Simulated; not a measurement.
Molecular dynamics, with input and output: GdTaO4 (part 1 of 5)

GdTaO4 (disordered cell, 18 atoms in the cell), computed with DFT PBE, scalar-relativistic, plane waves, PAW, spin-polarised.

The structure derives from a Materials Project entry. It belongs to a series of runs on one base structure; here: melt, thermostat set to 3794 K. Figures and captions count atoms from 1; the log counts them from 0 in places.

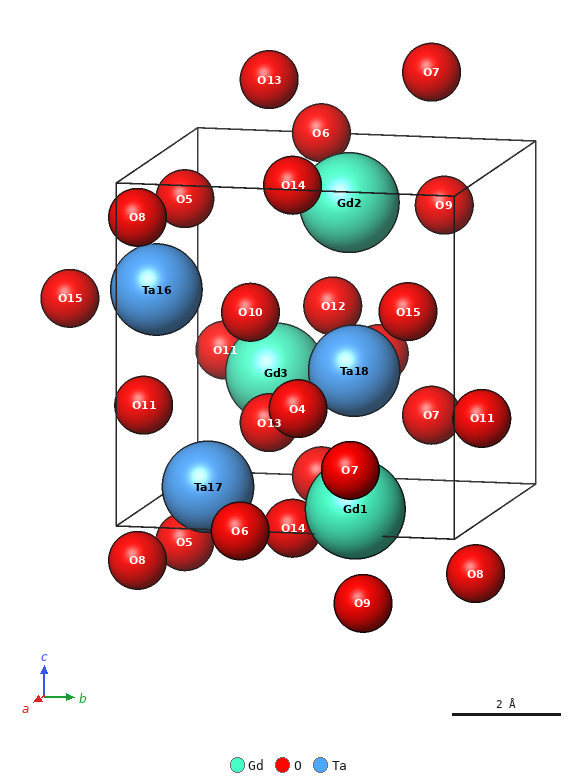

*The structure as given in the input (spheres-only view of the cell of the calculation, seen slightly off an axis; bonded neighbours outside the cell are drawn too; atoms are numbered from 1 in the order of the input). An atom can appear more than once, as a periodic image.*

**Key numbers**

```csv
quantity,value
outcome,finished
mean temperature over the second half,3687 K
trajectory,"240 steps, 480 fs"
ensemble,nvt_langevin
temperature in the input,3794 K
time step,2.0 fs
electrons treated,165
potential energy (free energy of the electrons) (last step),−64613.8725 eV
Fermi energy (last step),9.998 eV
gap on the k-point mesh (last step),1.38 eV
net moment of the cell (last step),21.00 μB
integrated absolute moment (last step),21.05 μB
pressure (without the kinetic term) (last step),9.04 GPa
largest force (length of the vector) (last step),7.272 eV/Å
hardware,"8 threads of Arm Neoverse V1, 24 GiB of memory available, shared host"
wall time,5.5 min (CPU time 37 min)
peak memory,0.57 GiB
```

**Remarks**

The k-point mesh is coarse (a preliminary or cheap run), so energies and forces are approximate. The electronic state found may not be the lowest one. The program warns: the SCF threshold is loose for the printed forces; the SCF threshold is looser than advised for the printed stress. So coarse a mesh can miss the band edges, so the true gap of this method can be much smaller, or zero. Semilocal DFT without U tends to delocalise the f electrons of such compounds and to underestimate the gap. Spin–orbit coupling is left out, which matters for Ta. So short a trajectory is not equilibrated. The logged temperature at the start can lie below the typed one, since it is counted over all degrees of freedom.

**Input**
```yaml
crystal:
  lattice:
    - [6.4446445923, 0.0, 0.0]
    - [0.0, 6.4446445923, 0.0]
    - [0.0, 0.0, 6.4446445923]
  atoms:
    - { symbol: Gd, position: [0.9164129869, 0.6866068309, 0.0624397504], spin: 7.5 }
    - { symbol: Gd, position: [0.324203138, 0.5262785172, 0.8543965336], spin: 7.5 }
    - { symbol: Gd, position: [0.0438827923, 0.2410357899, 0.3017257154], spin: 7.5 }
    - { symbol: O, position: [0.8411666342, 0.4992709767, 0.335800364] }
    - { symbol: O, position: [0.429853805, 0.0654546568, 0.864945137] }
    - { symbol: O, position: [0.062723552, 0.3813041922, 1.0104222051] }
    - { symbol: O, position: [0.2657726079, 0.7559219023, 0.2340822645] }
    - { symbol: O, position: [0.8184634427, 1.0190878498, 0.871288078] }
    - { symbol: O, position: [0.1327221366, 0.7615096426, 0.8251829754] }
    - { symbol: O, position: [0.5782567133, 0.2953661715, 0.5665455942] }
    - { symbol: O, position: [0.74713802, 0.0200217402, 0.312272612] }
    - { symbol: O, position: [0.2090734378, 0.4499304746, 0.5316587984] }
    - { symbol: O, position: [0.3981597376, 0.3073663678, 0.2164114685] }
    - { symbol: O, position: [0.6640823926, 0.4403969776, 0.95642652] }
    - { symbol: O, position: [0.5393226811, 0.7518118231, 0.5799139032] }
    - { symbol: Ta, position: [0.6381748351, 0.0314628677, 0.6323247065] }
    - { symbol: Ta, position: [0.6192730946, 0.1795070284, 0.0598662959] }
    - { symbol: Ta, position: [0.4210654228, 0.5642314247, 0.3814360846] }
basis:
  ecutwfc: 420
kpoints:
  mp_grid: { grid: [1, 1, 1] }
hamiltonian:
  xc: pbe
scf:
  occupations: { method: gaussian, width: 0.1 }
  lower_state_search: "off"
  convergence: { dr2_threshold: 1.0e-06 }
output:
  forces: true
  stress: true
  eigenvalues: true
  populations: true
magnetization:
  spin_polarized: true
md:
  timestep: 2.0
  n_steps: 240
  ensemble: nvt_langevin
  friction: 0.04
  temperature: 3794
  initial_velocities: maxwell_boltzmann
  seed: 337052
```

Command:
```bash
dft run input.yaml --threads 8 --pin off --max-ram 14336MiB --backend cpu --events-out ev --progress --plain --runs-dir out
```

**The program's output**
```
Warning: md: disabling space-group detection — thermal motion breaks the input geometry's symmetry, so no spatial operation reduces the k-mesh or symmetrises the density; time reversal is kept, so that k and −k are solved as one point where they differ and the mesh holds both, and exact exchange and, on two spinor components, a DFT+U term hold to it where the run has them: on two components no moment then forms, and a state that bears one, which a typed moment (crystal.atoms[].spin; refused beside efield: under a hybrid functional) reaches, can lie lower, under hf by electronvolts; crystal.symmetry.detect: false (a key that needs symmetry detection or time reversal refuses this as the deck is read) with time_reversal: false beside it drops time reversal too
Warning: scf.convergence.dr2_threshold = 1e-6 eV is looser than this run's default, which is 1e-7 eV or tighter. The error in the forces grows as the threshold's square root, so leave the key out unless less accurate forces are enough
Warning: output.stress: scf.convergence.dr2_threshold = 1e-6 eV is looser than the 1.8e-9 eV advised for a printed stress (1e-10 eV for each atom of the cell: 18). What an SCF threshold leaves in a stress goes as its square root, and in the free energy as the threshold itself, and one threshold admits the most on a small cell: of the crystals measured, under no hybrid functional and no lock of the moments, on runs that ended without the residual-converged pass, on stresses that held no estimate of that error, the worst erred by over 100 MPa in a component at 1e-7 eV an atom and by under 5 at 1e-10. Set scf.convergence.dr2_threshold to 1.8e-9 eV or tighter. The threshold is an SCF's pass mark: one that does not reach it within its budget of iterations ends unconverged, or closes short of it on a stop that the run arms, and scf.convergence.dr2_threshold's page says what that costs each kind of run
Gd: projections on atomic orbitals take those of the free atom [Kr 4d10] 4f7 5s2 5p6 5d1 6s2, of charge +0.00 (hamiltonian.pseudopotentials.projection_atoms); the dataset's partial waves leave at most 2.5e-4 of an orbital's norm unspanned inside its sphere
Engine: dft, aarch64-unknown-linux-gnu
Pseudopotentials: kind: paw
Pseudopotential: Gd, paw, valence charge 18, recommended cutoff 420 eV (normal), Gd.paw
Pseudopotential: O, paw, valence charge 6, recommended cutoff 420 eV (normal), O.paw
Pseudopotential: Ta, paw, valence charge 13, recommended cutoff 420 eV (normal), Ta.paw
Functional definition: PBE
  parameter kappa = 0.804
  parameter beta = 0.06672455060314922
  exchange = pbe_x(kappa = kappa, mu = beta*pi^2/3)
  correlation = pbe_c(beta = beta)
Crystal: 18 atoms, lattice volume = 267.668 Å³
Basis set: ecut = 420 eV, 5185 PW (Γ), exchange–correlation on 90×90×90 points (8 copies of the dense FFT grid, shifted against one another)
Bands: 113, of which v1, the nominal top of the filled ones, is band 83 counted from 1 (82 counted from 0)
Symmetry: 1 space group operations
k-points: 1
Non-local potential: Gd, projectors of the file, l = 0: 3, l = 1: 2, l = 2: 2, l = 3: 3
Non-local potential: O, projectors of the file, l = 0: 2, l = 1: 2, l = 2: 1
Non-local potential: Ta, projectors of the file, l = 0: 3, l = 1: 2, l = 2: 2, l = 3: 1
PAW form: soft (Blöchl's): semilocal exchange-correlation on the pseudo side does not see the compensation charge
PAW one-centre angular grid: Gd, 590 points (default); XC on 64 Gauss nodes
PAW one-centre angular grid: O, 110 points (default); XC on 64 Gauss nodes
PAW one-centre angular grid: Ta, 590 points (default); XC on 64 Gauss nodes
Initial density: superposition of atomic densities (chi_scale 0.1, normalization cell, long waves kept (reshape's long-wave potential 0.11 eV rms))
Starting moments: Σ|m| = 22.5 μB on 3 of 18 sites
Initial wavefunctions: pseudopotential atomic-orbital guess
Functional: x = pbe(κ = 0.804, μ = 0.2195149727645171), c = pbe(β = 0.06672455060314922)
SCF iter   1: F=—  HF=-64644.906312 eV  |F-HF|=—  |Δ(HF+E_count)|=         —  Δρ=4.81e-1 (↑1.84e-1 ↓4.81e-1)  dr2=1.58e3  dr2_m=7.23e1  M=4.033 μB ∫|m|=4.438 μB  β_m=0.03  ethr=3.10e-3  ⟨swp⟩=6.0  Hψ=814  notcnv=0
Mixer restart at iter 1: flushing history
preconditioner: auto → Kerker (q_TF=auto, 2.517 Å⁻¹)  [metal: Δε(μ)=0.011 eV  Ē_g=11.530 eV  σ=0.100 eV  W_gap=0.06  n_scr=80 (ndim 8)  ℏωp=26.4 eV  f_vac=0.056  D(μ)=16.08/eV (n_scr^D=170)]
spin=Collinear: Kerker preconditioning applied to the charge; magnetization (m = ρ↑ − ρ↓) channel mixes plain (no charge-response kernel on spin).
SCF iter   2: F=—  HF=-64619.570755 eV  |F-HF|=—  |Δ(HF+E_count)|=    2.53e1  Δρ=1.51e-1 (↑1.51e-1 ↓1.12e-1)  dr2=1.90e2  dr2_m=2.07e1  M=17.053 μB ∫|m|=17.442 μB  β_m=0.07  ethr=3.10e-3  ⟨swp⟩=3.0  Hψ=427  notcnv=0  defer=34
Mixer restart at iter 2: flushing history
SCF iter   3: F=—  HF=-64618.434562 eV  |F-HF|=—  |Δ(HF+E_count)|=    1.14e0  Δρ=1.50e-1 (↑1.33e-1 ↓1.50e-1)  dr2=2.31e1  dr2_m=4.65e1  M=21.000 μB ∫|m|=21.172 μB  β_m=0.20  ethr=3.10e-3  ⟨swp⟩=3.5  Hψ=369  notcnv=0  defer=30
Mixer restart at iter 3: flushing history
SCF iter   4: F=—  HF=-64617.835150 eV  |F-HF|=—  |Δ(HF+E_count)|=   5.99e-1  Δρ=1.23e-1 (↑1.08e-1 ↓1.23e-1)  dr2=2.13e1  dr2_m=3.06e1  M=21.000 μB ∫|m|=21.104 μB  β_m=0.36  ethr=3.10e-3  ⟨swp⟩=1.5  Hψ=350  notcnv=0  defer=30
Mixer restart at iter 4: flushing history
SCF iter   5: F=—  HF=-64616.244414 eV  |F-HF|=—  |Δ(HF+E_count)|=    1.59e0  Δρ=8.41e-2 (↑7.44e-2 ↓8.41e-2)  dr2=1.88e1  dr2_m=1.36e1  M=21.000 μB ∫|m|=21.045 μB  β_m=0.73  ethr=3.10e-3  ⟨swp⟩=2.0  Hψ=383  notcnv=0  defer=30
Mixer restart at iter 5: flushing history
SCF iter   6: F=—  HF=-64613.553358 eV  |F-HF|=—  |Δ(HF+E_count)|=    2.69e0  Δρ=3.53e-2 (↑3.26e-2 ↓3.53e-2)  dr2=1.47e1  dr2_m=1.55e0  M=21.000 μB ∫|m|=21.015 μB  β_m=0.91  ethr=3.10e-3  ⟨swp⟩=2.0  Hψ=416  notcnv=0  defer=30
Mixer restart at iter 6: flushing history
SCF iter   7: F=—  HF=-64615.334012 eV  |F-HF|=—  |Δ(HF+E_count)|=    1.78e0  Δρ=2.08e-2 (↑2.08e-2 ↓1.91e-2)  dr2=1.06e1  dr2_m=1.23e-1  M=21.000 μB ∫|m|=21.016 μB  β_m=0.30  ethr=3.10e-3  ⟨swp⟩=2.5  Hψ=225  notcnv=0  defer=30
Mixer restart at iter 7: flushing history
spin-set hold released at iteration 7 (site moments contracting): the magnetisation degrees of freedom join the quasi-Newton model from the next iteration; the mixer history was flushed
SCF iter   8: F=—  HF=-64618.229285 eV  |F-HF|=—  |Δ(HF+E_count)|=    2.90e0  Δρ=1.66e-2 (↑1.66e-2 ↓1.61e-2)  dr2=7.66e0  dr2_m=9.11e-2  M=21.000 μB ∫|m|=21.024 μB  β_m=0.65  ethr=3.10e-3  ⟨swp⟩=2.0  Hψ=258  notcnv=0  defer=30
SCF iter   9: F=—  HF=-64620.062850 eV  |F-HF|=—  |Δ(HF+E_count)|=    1.83e0  Δρ=6.44e-3 (↑6.44e-3 ↓5.59e-3)  dr2=1.41e0  dr2_m=3.93e-3  M=21.000 μB ∫|m|=21.029 μB  β_m=0.82  ethr=3.10e-3  ⟨swp⟩=3.5  Hψ=550  notcnv=0  defer=27
SCF iter  10: F=—  HF=-64619.916824 eV  |F-HF|=—  |Δ(HF+E_count)|=   1.46e-1  Δρ=6.23e-3 (↑5.05e-3 ↓6.23e-3)  dr2=6.69e-1  dr2_m=3.34e-3  M=21.000 μB ∫|m|=21.038 μB  β_m=0.80  ethr=8.54e-4  ⟨swp⟩=3.5  Hψ=346  notcnv=0  defer=26
SCF iter  11: F=—  HF=-64619.836993 eV  |F-HF|=—  |Δ(HF+E_count)|=   7.98e-2  Δρ=4.20e-3 (↑3.90e-3 ↓4.20e-3)  dr2=2.77e-1  dr2_m=4.84e-4  M=21.000 μB ∫|m|=21.032 μB  β_m=0.69  ethr=4.06e-4  ⟨swp⟩=2.5  Hψ=377  notcnv=0  defer=26
SCF iter  12: F=—  HF=-64619.799947 eV  |F-HF|=—  |Δ(HF+E_count)|=   3.70e-2  Δρ=1.09e-3 (↑1.09e-3 ↓1.07e-3)  dr2=3.00e-2  dr2_m=4.27e-5  M=21.000 μB ∫|m|=21.043 μB  β_m=0.82  ethr=1.68e-4  ⟨swp⟩=2.0  Hψ=361  notcnv=0  defer=27
SCF iter  13: F=—  HF=-64619.810628 eV  |F-HF|=—  |Δ(HF+E_count)|=   1.07e-2  Δρ=1.24e-3 (↑1.19e-3 ↓1.24e-3)  dr2=1.85e-2  dr2_m=1.01e-4  M=21.000 μB ∫|m|=21.038 μB  β_m=0.69  ethr=1.82e-5  ⟨swp⟩=3.0  Hψ=424  notcnv=0  defer=27
SCF iter  14: F=—  HF=-64619.809372 eV  |F-HF|=—  |Δ(HF+E_count)|=   1.26e-3  Δρ=3.25e-4 (↑3.25e-4 ↓2.99e-4)  dr2=2.44e-3  dr2_m=8.10e-6  M=21.000 μB ∫|m|=21.040 μB  β_m=0.85  ethr=1.12e-5  ⟨swp⟩=2.5  Hψ=357  notcnv=0  defer=27
SCF iter  15: F=—  HF=-64619.810559 eV  |F-HF|=—  |Δ(HF+E_count)|=   1.19e-3  Δρ=2.61e-4 (↑2.61e-4 ↓2.49e-4)  dr2=1.51e-3  dr2_m=1.29e-6  M=21.000 μB ∫|m|=21.041 μB  β_m=0.86  ethr=1.48e-6  ⟨swp⟩=2.0  Hψ=377  notcnv=0  defer=27
SCF iter  16: F=—  HF=-64619.810858 eV  |F-HF|=—  |Δ(HF+E_count)|=   2.99e-4  Δρ=1.57e-4 (↑1.57e-4 ↓1.54e-4)  dr2=4.01e-4  dr2_m=1.59e-6  M=21.000 μB ∫|m|=21.041 μB  β_m=0.79  ethr=9.13e-7  ⟨swp⟩=2.0  Hψ=378  notcnv=0  defer=27
SCF iter  17: F=—  HF=-64619.810917 eV  |F-HF|=—  |Δ(HF+E_count)|=   5.95e-5  Δρ=7.08e-5 (↑7.08e-5 ↓6.97e-5)  dr2=1.26e-4  dr2_m=2.07e-7  M=21.000 μB ∫|m|=21.041 μB  β_m=0.85  ethr=2.43e-7  ⟨swp⟩=2.0  Hψ=413  notcnv=0  defer=26
SCF iter  18: F=—  HF=-64619.810950 eV  |F-HF|=—  |Δ(HF+E_count)|=   3.23e-5  Δρ=6.65e-5 (↑6.60e-5 ↓6.65e-5)  dr2=7.43e-5  dr2_m=3.36e-7  M=21.000 μB ∫|m|=21.040 μB  β_m=0.84  ethr=7.64e-8  ⟨swp⟩=2.0  Hψ=359  notcnv=0  defer=26
SCF iter  19: F=—  HF=-64619.810955 eV  |F-HF|=—  |Δ(HF+E_count)|=   4.95e-6  Δρ=2.85e-5 (↑2.85e-5 ↓2.72e-5)  dr2=2.25e-5  dr2_m=2.71e-8  M=21.000 μB ∫|m|=21.040 μB  β_m=0.89  ethr=4.50e-8  ⟨swp⟩=2.0  Hψ=359  notcnv=0  defer=26
SCF iter  20: F=—  HF=-64619.810959 eV  |F-HF|=—  |Δ(HF+E_count)|=   4.85e-6  Δρ=2.56e-5 (↑2.51e-5 ↓2.56e-5)  dr2=9.31e-6  dr2_m=2.97e-8  M=21.000 μB ∫|m|=21.040 μB  β_m=0.75  ethr=1.36e-8  ⟨swp⟩=2.0  Hψ=357  notcnv=0  defer=26
SCF iter  21: F=—  HF=-64619.810958 eV  |F-HF|=—  |Δ(HF+E_count)|=   1.35e-6  Δρ=1.31e-5 (↑1.31e-5 ↓1.25e-5)  dr2=3.21e-6  dr2_m=8.21e-9  M=21.000 μB ∫|m|=21.040 μB  β_m=0.70  ethr=5.64e-9  ⟨swp⟩=2.0  Hψ=359  notcnv=0  defer=26
SCF iter  22: F=-64619.810958 eV  HF=-64619.810958 eV  |F-HF|=1.40e-7  |Δ(HF+E_count)|=   3.33e-8  Δρ=6.21e-6 (↑6.21e-6 ↓5.79e-6)  dr2=8.21e-7  dr2_m=2.00e-9  M=21.000 μB ∫|m|=21.040 μB  ethr=6.06e-10  ⟨swp⟩=12.0  Hψ=1181  notcnv=0
SCF 1 converged in 22 iterations: F = -64619.810958 eV  dr2 = 8.21e-7
  greatest PAW one-centre occupation: 1.000 electrons in one spin orbital (limit 2), on the Ta atom at site 17 (counted from 0), in its partial waves of l = 0
md step     0: t =     0.00 fs  T =  3583.2 K  F+E_penalty+E_count = -64619.81095790 eV  E_kin = 8.337011 eV  P_inst = 10.7365 GPa  (22 SCF iters)
Initial density: handed on by an earlier stage of this run
Starting moments: Σ|m| = 22.5 μB on 3 of 18 sites; this step starts from the density that it was given
Initial wavefunctions: those handed on with the density
iter 1 solved again at ethr=4.99e-5 eV; its pass at ethr=3.10e-3 eV (dr2=8.23e-2 eV) is discarded
SCF iter   1: F=—  HF=-64619.537944 eV  |F-HF|=—  |Δ(HF+E_count)|=         —  Δρ=7.70e-3 (↑6.70e-3 ↓7.70e-3)  dr2=8.49e-2  dr2_m=1.06e-1  M=21.000 μB ∫|m|=21.040 μB  β_m=0.30  ethr=4.99e-5  ⟨swp⟩=2.5  Hψ=1055  notcnv=0
preconditioner: auto → Resta (q_TF=auto, 2.517 Å⁻¹)  ε∞=6.0  [insulator: Δε(μ)=1.430 eV  Ē_g=11.769 eV  σ=0.100 eV  W_gap=1.00  n_scr=80 (ndim 8)  ℏωp=26.4 eV  f_vac=0.151  D(μ)=0.00/eV (n_scr^D=0)  ε∞_Penn≈6.0]
spin=Collinear: Resta preconditioning applied to the charge; magnetization (m = ρ↑ − ρ↓) channel mixes plain (no charge-response kernel on spin).
SCF iter   2: F=—  HF=-64619.545890 eV  |F-HF|=—  |Δ(HF+E_count)|=   7.95e-3  Δρ=5.51e-3 (↑4.81e-3 ↓5.51e-3)  dr2=3.90e-2  dr2_m=5.52e-2  M=21.000 μB ∫|m|=21.039 μB  β_m=0.65  ethr=4.99e-5  ⟨swp⟩=1.0  Hψ=226  notcnv=0
SCF iter   3: F=—  HF=-64619.560764 eV  |F-HF|=—  |Δ(HF+E_count)|=   1.49e-2  Δρ=1.12e-3 (↑1.11e-3 ↓1.12e-3)  dr2=1.03e-2  dr2_m=4.04e-4  M=21.000 μB ∫|m|=21.040 μB  β_m=0.55  ethr=2.37e-5  ⟨swp⟩=2.0  Hψ=412  notcnv=0
SCF iter   4: F=—  HF=-64619.558750 eV  |F-HF|=—  |Δ(HF+E_count)|=   2.01e-3  Δρ=2.36e-4 (↑1.90e-4 ↓2.36e-4)  dr2=4.69e-4  dr2_m=1.49e-5  M=21.000 μB ∫|m|=21.039 μB  β_m=0.69  ethr=6.24e-6  ⟨swp⟩=2.0  Hψ=357  notcnv=0
SCF iter   5: F=—  HF=-64619.558823 eV  |F-HF|=—  |Δ(HF+E_count)|=   7.31e-5  Δρ=1.36e-4 (↑1.27e-4 ↓1.36e-4)  dr2=2.02e-4  dr2_m=1.45e-6  M=21.000 μB ∫|m|=21.040 μB  β_m=0.63  ethr=2.84e-7  ⟨swp⟩=2.0  Hψ=359  notcnv=0
SCF iter   6: F=—  HF=-64619.558796 eV  |F-HF|=—  |Δ(HF+E_count)|=   2.67e-5  Δρ=5.15e-5 (↑4.58e-5 ↓5.15e-5)  dr2=3.34e-5  dr2_m=5.54e-7  M=21.000 μB ∫|m|=21.040 μB  β_m=0.69  ethr=1.22e-7  ⟨swp⟩=2.0  Hψ=324  notcnv=0
SCF iter   7: F=—  HF=-64619.558803 eV  |F-HF|=—  |Δ(HF+E_count)|=   7.23e-6  Δρ=2.60e-5 (↑2.53e-5 ↓2.60e-5)  dr2=9.25e-6  dr2_m=1.21e-7  M=21.000 μB ∫|m|=21.040 μB  β_m=0.72  ethr=2.02e-8  ⟨swp⟩=2.0  Hψ=324  notcnv=0
SCF iter   8: F=—  HF=-64619.558806 eV  |F-HF|=—  |Δ(HF+E_count)|=   2.47e-6  Δρ=1.59e-5 (↑1.53e-5 ↓1.59e-5)  dr2=3.23e-6  dr2_m=2.43e-8  M=21.000 μB ∫|m|=21.040 μB  β_m=0.71  ethr=5.61e-9  ⟨swp⟩=2.0  Hψ=331  notcnv=0
SCF iter   9: F=-64619.558807 eV  HF=-64619.558807 eV  |F-HF|=2.58e-7  |Δ(HF+E_count)|=   8.94e-7  Δρ=4.60e-6 (↑4.48e-6 ↓4.60e-6)  dr2=3.47e-7  dr2_m=1.04e-9  M=21.000 μB ∫|m|=21.040 μB  ethr=6.06e-10  ⟨swp⟩=5.5  Hψ=949  notcnv=0
SCF 2 converged in 9 iterations: F = -64619.558807 eV  dr2 = 3.47e-7
[... from here on the iterations of each SCF are left out, up to the last one ...]
md step     1: t =     2.00 fs  T =  3648.3 K  F+E_penalty+E_count = -64619.55880704 eV  E_kin = 8.488477 eV  P_inst = 11.1679 GPa  (9 SCF iters)
[... from here on the SCF iterations and repeated set-up lines of each step are left out, up to the last step ...]
SCF 3 converged in 9 iterations: F = -64618.877411 eV  dr2 = 3.41e-7
md step     2: t =     4.00 fs  T =  3513.9 K  F+E_penalty+E_count = -64618.87741062 eV  E_kin = 8.175692 eV  P_inst = 12.3010 GPa  (9 SCF iters)
SCF 4 converged in 9 iterations: F = -64617.923700 eV  dr2 = 3.11e-7
md step     3: t =     6.00 fs  T =  3149.5 K  F+E_penalty+E_count = -64617.92369979 eV  E_kin = 7.327926 eV  P_inst = 13.5221 GPa  (9 SCF iters)
SCF 5 converged in 9 iterations: F = -64616.976113 eV  dr2 = 2.78e-7
md step     4: t =     8.00 fs  T =  2961.3 K  F+E_penalty+E_count = -64616.97611289 eV  E_kin = 6.890086 eV  P_inst = 14.7127 GPa  (9 SCF iters)
SCF 6 converged in 9 iterations: F = -64616.262487 eV  dr2 = 5.30e-7
```
